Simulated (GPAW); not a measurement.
# CsGeBr₃: electron bands

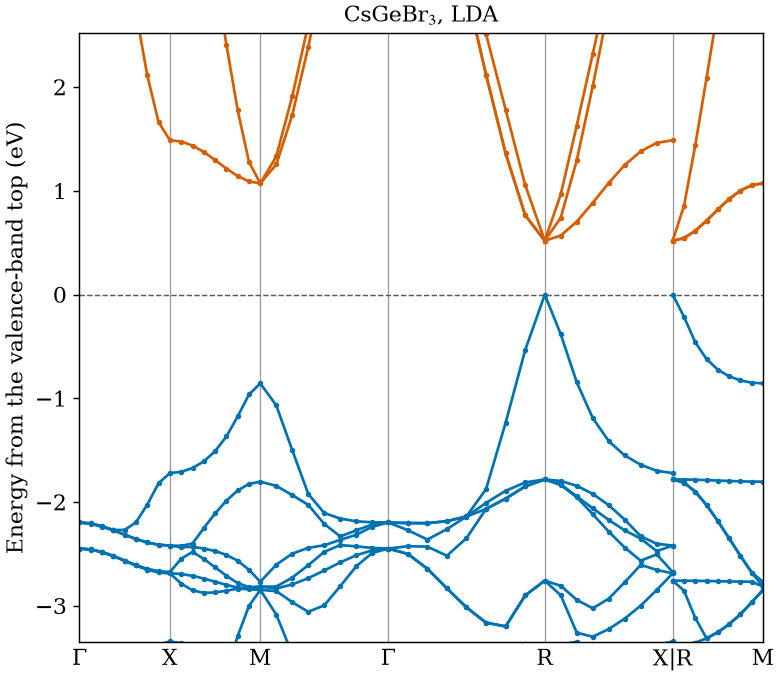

CsGeBr₃ (space group Pm3̄m, No. 221), with a = 5.533 Å. The bands below were calculated in GPAW with the LDA functional (a plane-wave cutoff of 450 eV). Dots are the computed points. Zero is the top of the valence band.

Both band edges lie at R on this path. The smallest gap on the path, 0.52 eV, is a vertical one to within 0.01 eV. Gaps from LDA tend to fall short of measured ones, often by a third or more. The run leaves out spin–orbit coupling, which splits some of these bands by up to a few tenths of an eV. The run says nothing on whether this crystal structure is the stable one.

| point | highest filled (eV) | lowest empty (eV) | difference (eV) |
| --- | --- | --- | --- |
| Γ | −2.20 | 2.84 | 5.03 |
| X | −1.72 | 1.49 | 3.21 |
| M | −0.86 | 1.07 | 1.93 |
| R | 0.00 | 0.52 | 0.52 |

Some of these levels lie outside the frame of the plot.

Measured cost of this study's runs, whether or not they are used above (GPAW, LDA, CsGeBr3, 5 atoms, cutoff 450 eV), all on 4 MPI ranks of Arm Neoverse V2, shared host:

| run | k-mesh | wall time |
| --- | --- | --- |
| SCF | 4×4×4 | 7.4 s |
| bands | – | 19 s |

Each time is that of one step. Some steps read the files of earlier runs, which need not all be listed here.
